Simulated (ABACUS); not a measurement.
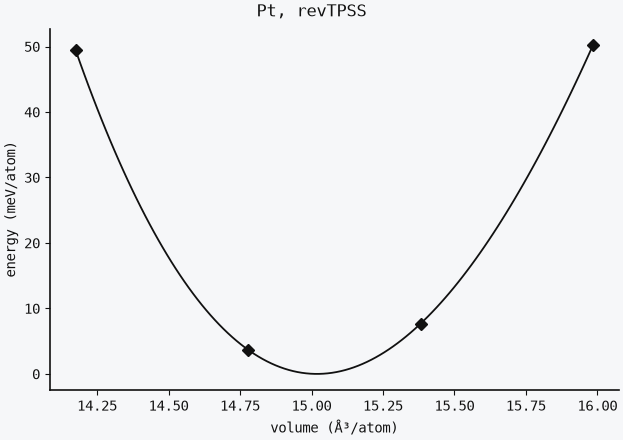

The figure shows the energy against volume for Pt, space group Fm-3m (No. 225).

Cell as given: a = 2.773 Å, b = 2.773 Å, c = 2.773 Å, α = 60.00°, β = 60.00°, γ = 60.00°; 1 atom.

Calculation (ABACUS 3.10.1): DFT in plane waves or numerical atomic orbitals with pseudopotentials, no spin polarisation; energies at scaled volumes of the given cell, shape and fractions fixed, counted from the fit's minimum, third-order Birch-Murnaghan fit. Level: revTPSS.

k mesh 8×8×8; occupations Fermi–Dirac; smearing width 0.05 eV; potentials SG15 ONCV 1.2 PBE; wave cutoff 1320 eV; density cutoff 5279 eV; program settings basis pw.

Give the fitted equation-of-state parameters.

A third-order Birch–Murnaghan fit gives V0 = 15.02 Å³/atom, B0 = 296 GPa and B′ = 5.3.

Limits of the calculation: coarse k mesh; spin-orbit coupling left out, heavy elements.

Run times: 5 timed runs behind this (revTPSS equation of state) took 12 to 49 s of wall time each (median 12 s), on 4 MPI ranks of Intel Xeon Platinum 8488C (Sapphire Rapids). Launch command: `OMP_NUM_THREADS=1 mpirun -np 4 abacus > log`. The hosts were shared with other jobs, which can slow a run.
